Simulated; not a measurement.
# Single-point calculation, with input and output: C4H6MoO4S4 (charge −1)

The run: single-point calculation of C4H6MoO4S4 (cis-MoO2(S2COMe)2), charge −1, multiplicity 2. Method and program: UKS PBE0-D4/def2-TZVP.

The geometry comes from this level: PBE-D4/def2-SVP.

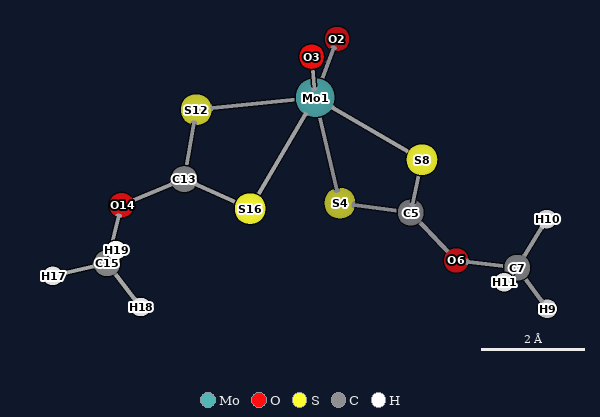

The input geometry (ball-and-stick view, seen at a tilt; atoms are numbered from 1 in the order of the input). Sticks mark near contacts.

### The input
```yaml
crystal:
  periodic: [false, false, false]
  atoms:
    - {symbol: Mo, position_ang: [0.606927, -0.295593, 2.003671]}
    - {symbol: O, position_ang: [-0.151557, -0.600961, 3.495583]}
    - {symbol: O, position_ang: [2.221688, 0.153943, 2.315922]}
    - {symbol: S, position_ang: [-1.795275, -0.262626, 0.714256]}
    - {symbol: C, position_ang: [-1.522312, 1.400794, 0.697674]}
    - {symbol: O, position_ang: [-2.439910, 2.208316, 0.183275]}
    - {symbol: C, position_ang: [-2.219426, 3.627503, 0.192485]}
    - {symbol: S, position_ang: [-0.025706, 2.016675, 1.340076]}
    - {symbol: H, position_ang: [-3.129673, 4.075214, -0.243250]}
    - {symbol: H, position_ang: [-2.069939, 3.990684, 1.229965]}
    - {symbol: H, position_ang: [-1.332292, 3.888413, -0.420164]}
    - {symbol: S, position_ang: [0.629908, -2.666468, 1.321223]}
    - {symbol: C, position_ang: [1.140196, -2.204729, -0.275334]}
    - {symbol: O, position_ang: [1.369954, -3.219203, -1.098290]}
    - {symbol: C, position_ang: [1.780662, -2.930772, -2.443956]}
    - {symbol: S, position_ang: [1.287731, -0.573433, -0.673448]}
    - {symbol: H, position_ang: [1.906394, -3.912090, -2.934058]}
    - {symbol: H, position_ang: [1.007036, -2.328730, -2.963125]}
    - {symbol: H, position_ang: [2.735605, -2.366927, -2.442485]}
basis:
  gaussian: {orbitals: def2-TZVP, fitting: {mean_field: def2-universal-jkfit}}
total_charge: -1
magnetization: {spin_polarized: true, initial_magnetization: 1}
hamiltonian: {xc: pbe0, dispersion: d4}
scf: {omitted_lower_state_checks: [starts]}
output: {orbitals: {seedname: orbitals}}
```

Run on 2 CPU threads and a GPU, shared host.

Launch command:
```bash
dft run in.yaml --threads 2 --pin off --events-out ev --progress --plain --max-ram 32768MiB --backend cuda --devices 0, --max-vram 18GiB
```

### The program's output
```
Functional definition: PBE0
  name "PBE0"
  cite "Adamo & Barone, J. Chem. Phys. 110, 6158 (1999) doi:10.1063/1.478522"
  cite "Perdew, Burke & Ernzerhof, Phys. Rev. Lett. 77, 3865 (1996) doi:10.1103/PhysRevLett.77.3865"
  parent pbe
  parameter a = 0.25
  parameter kappa = 0.804
  parameter beta = 0.06672455060314922
  exchange = (1 - a)*pbe_x(kappa = kappa, mu = beta*pi^2/3) + a*exact_x
  correlation = pbe_c(beta = beta)
these checks for a lower state are left out or cut short: starts
1483 factors; integrals over basis functions are off by at most 1.2e0 eV
mean field evaluation 1: about -57598.2597 eV, gradient 6.6e1 eV
mean field evaluation 2: about -57324.7759 eV, gradient 2.4e2 eV
mean field evaluation 4: about -57611.3642 eV, gradient 2.4e1 eV
mean field evaluation 8: about -57614.1187 eV, gradient 1.6e0 eV
mean field evaluation 16: about -57614.1363 eV, gradient 1.2e-1 eV
mean field evaluation 32: about -57614.3721 eV, gradient 2.3e-5 eV
mean field -57614.37213232 eV, -2117.2891234385 hartree, gradient 5.5e-6 eV, S^2 0.755799; 0 other end points of the search recorded, 0 dependent functions left out
reference -57614.37219432 eV, -2117.2891257172 hartree; 71, 70 occupied and 401, 402 virtual orbitals, 1483 factors
Total energy: -57615.21910486 eV, -2117.3202491054 hartree
Checks for a lower state left out: starts
```

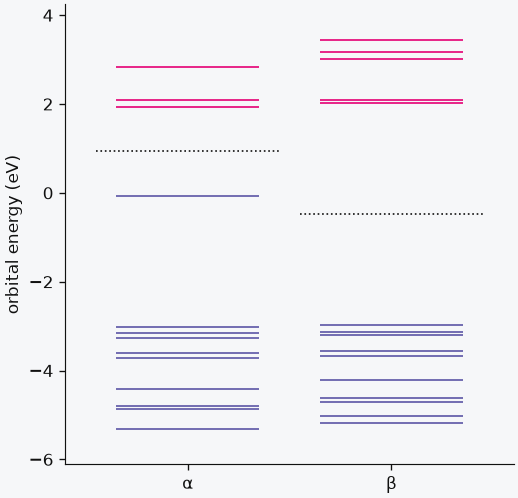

Orbital energies near the frontier for α and β spins; the dotted line parts filled from empty levels, and levels within 0.02 eV of each other stand side by side. α: highest filled −0.07 eV, lowest empty 1.93 eV, 2.00 eV apart; β: highest filled −2.98 eV, lowest empty 2.03 eV, 5.01 eV apart.

### Results in brief

| quantity | value |
| --- | --- |
| outcome | converged |
| total energy | −57615.2191 eV |
| mean-field energy | −57614.3722 eV |
| dispersion energy | −0.8469 eV |
| ⟨S²⟩ | 0.756 |
| SCF solution under orbital rotations | stable |
| HOMO (either spin) | −0.07 eV |
| LUMO (either spin) | 1.93 eV |
| wall time | 8 s (CPU time 8.5 s) |
| peak memory | 1.1 GiB |

Hardware used: one NVIDIA H100 GPU, with 2 threads of AMD EPYC 7R13. The machine and GPU were shared, and the program was a development build.
